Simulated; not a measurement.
A series of runs on CdF2 (Fm-3m).

```
Cd F
1.0
     0.00000    2.69400    2.69400
     2.69400    0.00000    2.69400
     2.69400    2.69400    0.00000
Cd F
1 2
Cartesian
  0.0000 0.0000 0.0000
  1.3470 1.3470 1.3470
  4.0410 4.0410 4.0410
```

The cell and positions come from the Crystallography Open Database and are kept as given unless a step says otherwise.

Gaps on one mesh (6×6×6 mesh, 163 empty bands, screening to 150 eV, PAW set soft_1 files) as the start is changed. Program: an electronic-structure code.

```csv
run,exact-exchange fraction,start gap (eV),G0W0 gap (eV)
PBE,0,3.118,5.385
PBE with 5 % exact exchange,0.05,3.671,5.696
PBE with 20 % exact exchange,0.2,5.385,6.522
PBE with 40 % exact exchange,0.4,7.775,7.435
PBE with 60 % exact exchange,0.6,10.251,8.185
```

**Question.** Fit the last column against the exact-exchange fraction by a straight line and predict the withheld run, PBE with 50 % exact exchange (exact-exchange fraction = 0.5). How good is the prediction?

Least squares: the means are x = 0.25 and y = 6.645 eV; Σ(x − x̄)(y − ȳ) = 1.169 and Σ(x − x̄)² = 0.25, so the slope is 4.674.

G0W0: 5.476 +4.6741 x eV, with an r.m.s. residual of 0.087 eV. It predicts 7.813 eV; the run gave 7.828 eV, a miss of +0.015 eV, 1 % of the range of the series. The miss is well under the scatter of the fit, which is partly luck.

With all rows in place the slope between neighbours lies between +3.577 and +6.22, so the series is no line and its intercept is not to be trusted.

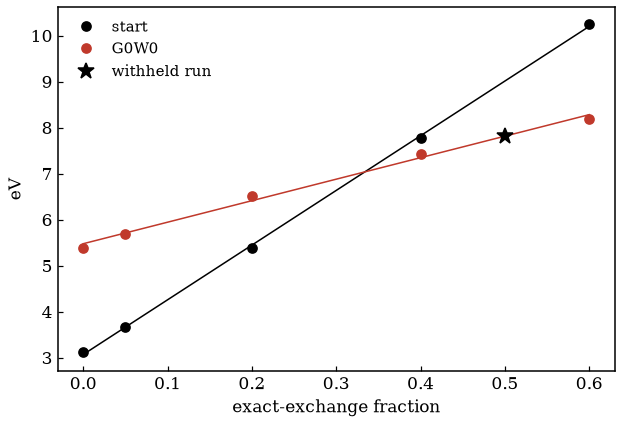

The fit and the withheld run.

The start's gap rises by 11.88 eV per unit and the G0W0 gap by 4.67 eV, 39 % of it: G0W0 removes part of the dependence on its start, not all.

Limits: not at the basis limit; d shell near the gap, gap tends to lie low; no spin-orbit coupling.

Wall times in the study that this comes from, which may hold more runs than are used here (G0W0, CdF2, 3 atoms, k-mesh 6×6×6, cutoff 420 eV, 163 empty bands, screening cutoff 150 eV, contour deformation), all on 1 × NVIDIA H100 80GB HBM3 (shared by up to 6 runs) with 2 threads of AMD EPYC 7R13 (Zen 3), shared host:

| level | runs | wall time |
| --- | --- | --- |
| PBE | 1 | 19 s |
| PBE-type hybrid | 5 | 34 to 54 s each |

[Paths, hosts, dates, memory and timing lines, banners, echoed tables and standing remarks are left out of the program output.]

[Logs are printed without paths, hosts, clocks, repeated set-up lines and the standing remarks that a program may print on its own settings, such as how far it seeks lower states.]

[Runs of the session that timed out or met a known fault of the program may be left out.]

[Cells called generated may have been cut or substituted from an entry of the Crystallography Open Database or the Materials Project.]

[Hosts, paths, dates, database ids (printed as entryN), source tags and the programs' standing remarks are cut or masked in the printed files.]
